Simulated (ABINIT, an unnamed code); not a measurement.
# Excitons of AlHO2 (Pmn2_1): kernels and approximations, part 3 of 3

Aim: follow the lowest exciton of AlHO2 (Pmn2_1) as the mesh is refined.

ABINIT 10.8.3 and the unnamed code; LDA and many-body steps on it, plane waves. Known limits of the many-body steps: not at the basis limit; coarse k mesh; bindings not settled in the k mesh.

So far. Step 8 (Dielectric constant by perturbation theory): The field response gives a mean ε∞ of 3.21, which the model screening below takes as its input. Step 10 (Empty states on the mesh, 4×4×4 mesh, 36 bands): On this mesh the gap is 6.276 eV.

## 12. Empty states on the mesh, 6×4×4 mesh, 36 bands

This step: DFT, LDA, plane waves, norm-conserving pseudopotentials.

run.abi

```
acell 3*1.0 Angstrom
rprim 
  2.832030000000 0.000000000000 0.000000000000
  0.000000000000 4.224170000000 0.000000000000
  0.000000000000 0.000000000000 4.712470000000
ntypat 3
znucl 13 1 8
natom 8
typat 1 1 2 2 3 3 3 3
xred 
  0.000000000000 0.725100000000 -0.000000000000
  0.500000000000 0.274900000000 0.500000000000
  0.000000000000 0.800200000000 0.483400000000
  0.500000000000 0.199800000000 0.983400000000
  0.000000000000 0.501300000000 0.656000000000
  0.500000000000 0.498700000000 0.156000000000
  0.000000000000 0.000800000000 0.353000000000
  0.500000000000 0.999200000000 0.853000000000
pp_dirpath "pseudos"
pseudos "Al.upf, H.upf, O.upf"
ecut 36
ngkpt 6 4 4
nshiftk 1
shiftk 0.11 0.21 0.31
kptopt 3
chksymbreak 0
iscf -2
irdden 1
istwfk *1
nband 36
nbdbuf 4
tolwfr 1e-09
nstep 60
prtvol 0
indata_prefix "in"
outdata_prefix "out"
tmpdata_prefix "tmp"
```

Command:

```
$ OMP_NUM_THREADS=1 mpirun -n 4 abinit run.abi > log
```

Numbers of over 12 decimals in the logs are rounded to 6 here.

What it wrote:

```text
.Version 10.8.3 of ABINIT. v10.8.2 released Aug 2026.

 Symmetries : space group Pm n 2_1 (# 31); Bravais oP (primitive ortho.)
[... echo of the input left out ...]
== DATASET  1 ==================================================================
-   mpi_nproc: 4, omp_nthreads: 1 (-1 if OMP is not activated)

--- !DatasetInfo
iteration_state: {dtset: 1, }
dimensions: {natom: 8, nkpt: 96, mband: 36, nsppol: 1, nspinor: 1, nspden: 1, mpw: 3949, }
cutoff_energies: {ecut:  36.0, pawecutdg:  -1.0, }
[...]
0.39207    0.49728    0.50343    0.54633    0.58972    0.64395    0.68646    0.69943
   0.71547    0.73867    0.74965    0.80006    0.82701    0.84366    0.86923    0.88124
   0.89432    0.93418    1.01530    1.03934
 prteigrs : prtvol=0 or 1, do not print more k-points.

== END DATASET(S) ==============================================================
================================================================================

 -outvars: echo values of variables after computation  --------
            nband          36
             nkpt          96
          spgroup          31
 [... the other variables as echoed above ...]

 Calculation completed.
```

This step gave:

| Quantity | Value |
| --- | --- |
| gap | 6.256 eV |
| k of the valence top | 0.0183, 0.0525, 0.0775 |
| k of the conduction bottom | 0.0183, 0.0525, 0.0775 |
| least direct gap | 6.256 eV |
| k points computed | 96 |
| lowest point of the top converged band, above the valence top | 18.17 eV |

On this mesh the gap is 6.256 eV.

## 13. Denser, shifted k mesh (6×4×4)

This step: Bethe-Salpeter equation on LDA with a scissors shift, plane waves, norm-conserving pseudopotentials.

run.abi: that of step 12 with these lines changed.

```diff
@@ -26,10 +26,23 @@
 chksymbreak 0
-iscf -2
+istwfk *1
+occopt 1
+irdwfk 1
+optdriver 99
+bs_calctype 1
+mbpt_sciss 2.562 eV
+bs_loband 7
+nband 22
+bs_exchange_term 1
+bs_coulomb_term 21
+bs_coupling 0
+bs_algorithm 2
+bs_freq_mesh 0 15 0.1 eV
+zcut 0.15 eV
+ecuteps 3
+ecutwfn 18
+inclvkb 2
+mdf_epsinf 3.21
 irdden 1
-istwfk *1
-nband 36
-nbdbuf 4
-tolwfr 1e-09
-nstep 60
-prtvol 0
+bs_haydock_niter 300
+bs_haydock_tol -0.02 0
 indata_prefix "in"
```

What it wrote:

```text
.Version 10.8.3 of ABINIT. v10.8.2 released Aug 2026.

 Symmetries : space group Pm n 2_1 (# 31); Bravais oP (primitive ortho.)
[... echo of the input left out ...]
== DATASET  1 ==================================================================
-   mpi_nproc: 4, omp_nthreads: 1 (-1 if OMP is not activated)

--- !DatasetInfo
iteration_state: {dtset: 1, }
dimensions: {natom: 8, nkpt: 96, mband: 22, nsppol: 1, nspinor: 1, nspden: 1, mpw: 1408, }
cutoff_energies: {ecut:  18.0, pawecutdg:  -1.0, }
[...]
0.1000   2.4896   0.0004   2.2130   0.0002   2.4910   0.0004
   0.2000   2.4900   0.0008   2.2132   0.0004   2.4914   0.0007
[...]
0.8000   2.4976   0.0031   2.2171   0.0016   2.4989   0.0030
   0.9000   2.4998   0.0034   2.2182   0.0018   2.5011   0.0034

== END DATASET(S) ==============================================================
================================================================================

 -outvars: echo values of variables after computation  --------
           etotal      0.0000000000E+00
            nband          22
             nkpt          96
          spgroup          31
 [... the other variables as echoed above ...]

 Calculation completed.
```

Numbers from this step:

* direct gap of the transition levels: 8.819 eV
* transitions in the window: 5760
* Coulomb term of one mesh cell: 0.7264 eV

## 14. Two recursion steps

run.abi: that of step 13 with these lines changed.

```diff
@@ -21,6 +21,6 @@
 ecut 36
-ngkpt 6 4 4
+ngkpt 4 2 2
 nshiftk 1
-shiftk 0.11 0.21 0.31
-kptopt 3
+shiftk 0 0 0
+kptopt 1
 chksymbreak 0
@@ -32,17 +32,15 @@
 mbpt_sciss 2.562 eV
-bs_loband 7
-nband 22
+bs_loband 11
+nband 18
 bs_exchange_term 1
-bs_coulomb_term 21
+bs_coulomb_term 11
 bs_coupling 0
 bs_algorithm 2
-bs_freq_mesh 0 15 0.1 eV
+bs_freq_mesh 0 12 0.1 eV
 zcut 0.15 eV
-ecuteps 3
+ecuteps 3.6
 ecutwfn 18
 inclvkb 2
-mdf_epsinf 3.21
-irdden 1
-bs_haydock_niter 300
-bs_haydock_tol -0.02 0
+irdscr 1
+bs_haydock_niter 2
 indata_prefix "in"
```

What it wrote:

```text
.Version 10.8.3 of ABINIT. v10.8.2 released Aug 2026.

 Symmetries : space group Pm n 2_1 (# 31); Bravais oP (primitive ortho.)
[... echo of the input left out ...]
== DATASET  1 ==================================================================
-   mpi_nproc: 4, omp_nthreads: 1 (-1 if OMP is not activated)

--- !DatasetInfo
iteration_state: {dtset: 1, }
dimensions: {natom: 8, nkpt: 12, mband: 18, nsppol: 1, nspinor: 1, nspden: 1, mpw: 1414, }
cutoff_energies: {ecut:  18.0, pawecutdg:  -1.0, }
electrons: {nelect:   3.20000000E+01, charge:   0.00000000E+00, occopt:   1.00000000E+00, tsmear:   1.00000000E-02, }

 Exciton: Calculation of dielectric properties by solving the Bethe-Salpeter equation
 in frequency domain and reciprocal space on a transitions basis set.
 Based on a program developed by L. Reining, V. Olevano, F. Sottile,
 S. Albrecht, and G. Onida. Incorporated in ABINIT by M. Giantomassi.

.Using double precision arithmetic ; gwpc =  8

[... cell and pseudopotentials left out ...]
--------------------------------------------------------------------------------

 ==== K-mesh for the wavefunctions ====
 Number of points in the irreducible wedge :    12
[... list of points left out ...]
 Together with  4 symmetry operations and time-reversal symmetry
 yields    16 points in the full Brillouin Zone.

 ==== Q-mesh for the screening function ====
 Number of points in the irreducible wedge :    12
[... list of points left out ...]
 Together with  4 symmetry operations and time-reversal symmetry
 yields    16 points in the full Brillouin Zone.

 vcoul_init : cutoff-mode = AUXILIARY_FUNCTION
 q-points for optical limit:   1
     1)      0.000010    0.000020    0.000030
 setmesh: FFT mesh size selected  =    20x   25x   30
[...]
q = (  0.851759  0.000000  0.000000) [r.l.u.]
 q = (  0.000000  1.270458  0.000000) [r.l.u.]
 q = (  0.000000  0.000000  1.417319) [r.l.u.]
 q = (  0.851759  0.000000  0.000000) [r.l.u.]
 q = (  0.000000  1.270458  0.000000) [r.l.u.]
 q = (  0.000000  0.000000  1.417319) [r.l.u.]
 Number of electrons calculated from density =   31.9617; Expected =   32.0000
 average of density, n =  0.084013
 r_s =    1.4164
 omega_plasma =   27.9594 [eV]

. Writing resonant excitonic Hamiltonian on file out_BSR; file size=   0.00 [Gb].
 Writing KS-RPA macroscopic dielectric function without local fields to file: out_RPA_NLF_MDF
 Writing GW-RPA macroscopic dielectric function without local fields to file: out_GW_NLF_MDF
 WARNING: Haydock algorithm did not converge within   2.00E-02 after 2 iterations.
 WARNING: Haydock algorithm did not converge within   2.00E-02 after 2 iterations.
 WARNING: Haydock algorithm did not converge within   2.00E-02 after 2 iterations.
 WARNING: Haydock algorithm did not converge within   2.00E-02 after 2 iterations.
 WARNING: Haydock algorithm did not converge within   2.00E-02 after 2 iterations.
 WARNING: Haydock algorithm did not converge within   2.00E-02 after 2 iterations.
 Writing EXC Macroscopic dielectric function to file: out_EXC_MDF

 Macroscopic dielectric function:
 omega [eV] <KS_RPA_nlf>  <GW_RPA_nlf>  <BSE>
   0.0000   1.6736   0.0000   1.5289   0.0000   1.5431   0.0000
   0.1000   1.6737   0.0003   1.5289   0.0001   1.5431   0.0001
   0.2000   1.6740   0.0005   1.5290   0.0002   1.5432   0.0003
[...]
0.8000   1.6791   0.0021   1.5313   0.0009   1.5460   0.0011
   0.9000   1.6806   0.0023   1.5319   0.0010   1.5468   0.0012

== END DATASET(S) ==============================================================
================================================================================

 -outvars: echo values of variables after computation  --------
           etotal      0.0000000000E+00
            nband          18
             nkpt          12
          spgroup          31
 [... the other variables as echoed above ...]

 Calculation completed.
```

The run ended normally, though the input holds a fault or crude settings.

The fault put into this input: two recursion steps.

## 15. The runs together

```csv
run,mesh,transitions,broadening (eV),direct gap (eV),lowest state (eV),binding (eV),mesh cell's term (eV),tallest peak (eV),height
excitons,4×2×2,960,0.15,8.574,7.292,1.282,1.347,11.40,7.65
triplet (no exchange term),4×2×2,384,0.15,8.574,7.266,1.308,1.347,-,-
beyond Tamm-Dancoff,4×2×2,384,0.15,8.574,7.300,1.274,1.347,11.60,4.84
model screening,4×2×2,960,0.15,8.574,-,-,1.320,11.50,7.56
"denser, shifted k mesh (4×4×4)",4×4×4,3840,0.15,8.838,-,-,0.831,10.40,5.39
"denser, shifted k mesh (6×4×4)",6×4×4,5760,0.15,8.819,-,-,0.726,11.00,5.04
```

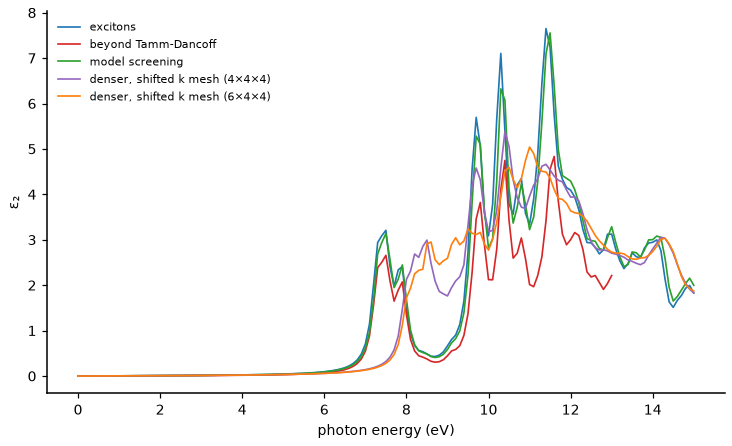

The spectra of the runs.

## 16. What came out

```json
{
 "excitons": "lowest state 7.292 eV (not settled in the k mesh)",
 "triplet (no exchange term)": "lowest state 7.266 eV (not settled in the k mesh)",
 "beyond Tamm-Dancoff": "lowest state 7.300 eV (not settled in the k mesh)",
 "model screening": "tallest peak 11.5 eV",
 "denser, shifted k mesh (4×4×4)": "tallest peak 10.4 eV",
 "denser, shifted k mesh (6×4×4)": "tallest peak 11.0 eV"
}
```

In words: On the 4×2×2 mesh the lowest exciton lies at 7.292 eV, 1.282 eV below the direct gap; one cell of the mesh carries a screened Coulomb term of 1.35 eV by a cubic estimate, rough for this lattice, so this binding is not shown settled. Triplet (no exchange term), against «excitons (4×2×2)»: the lowest state moves by −0.026 eV (keys changed: bs_loband, nband, bs_exchange_term and bs_freq_mesh). Triplets are dark. Beyond Tamm-Dancoff, against «excitons (4×2×2)»: the lowest state moves by +0.008 eV (keys changed: bs_loband, nband, bs_coupling and bs_freq_mesh). Model screening, against «excitons (4×2×2)»: the tallest peak goes from 11.40 eV to 11.50 eV (keys changed: bs_coulomb_term, bs_algorithm, irdscr, mdf_epsinf, irdden, bs_haydock_niter and bs_haydock_tol). Denser, shifted k mesh (4×4×4), against «model screening (4×2×2)»: the tallest peak goes from 11.50 eV to 10.40 eV (keys changed: ngkpt, shiftk, kptopt and ecuteps). Denser, shifted k mesh (6×4×4), against «denser, shifted k mesh (4×4×4)»: the tallest peak goes from 10.40 eV to 11.00 eV (keys changed: ngkpt). For «beyond Tamm-Dancoff» the program prints the energy to 0.01 eV alone, so further digits and smaller shifts mean nothing. A rigid shift treats all transitions alike. In the G0W0 table the openings from the upper filled bands to the empty bands at the same k run from +2.55 to +2.83 eV (median +2.69), where the shift is +2.56 eV, so peaks stand off by such differences. Lines within a few meV of each other can be one level split by numerical noise, or distinct levels. Screening is static and electronic alone, and only transitions inside the band window count. The 4×2×2 mesh is coarse for this cell, which bears on the long-range parts of exchange and screening.

[Paths, hosts, dates, memory and timing lines, banners, echoed tables and standing remarks are left out of the program output.]

[Logs are printed without paths, hosts, clocks, repeated set-up lines and the standing remarks that a program may print on its own settings, such as how far it seeks lower states.]

[Runs of the session that timed out or met a known fault of the program may be left out.]

[Hosts, paths, dates, database ids (printed as entryN), source tags and the programs' standing remarks are cut or masked in the printed files.]

[G0W0 gaps are taken among the corrected bands and points alone; a level outside them can change the order at an edge.]

[Where the unnamed code stands beside ABINIT at settings called matched, ABINIT's density can come from a denser mesh and the files from another edition; pairs whose starting gaps differed by over 0.03 eV were left out, so agreement reads better than it is.]
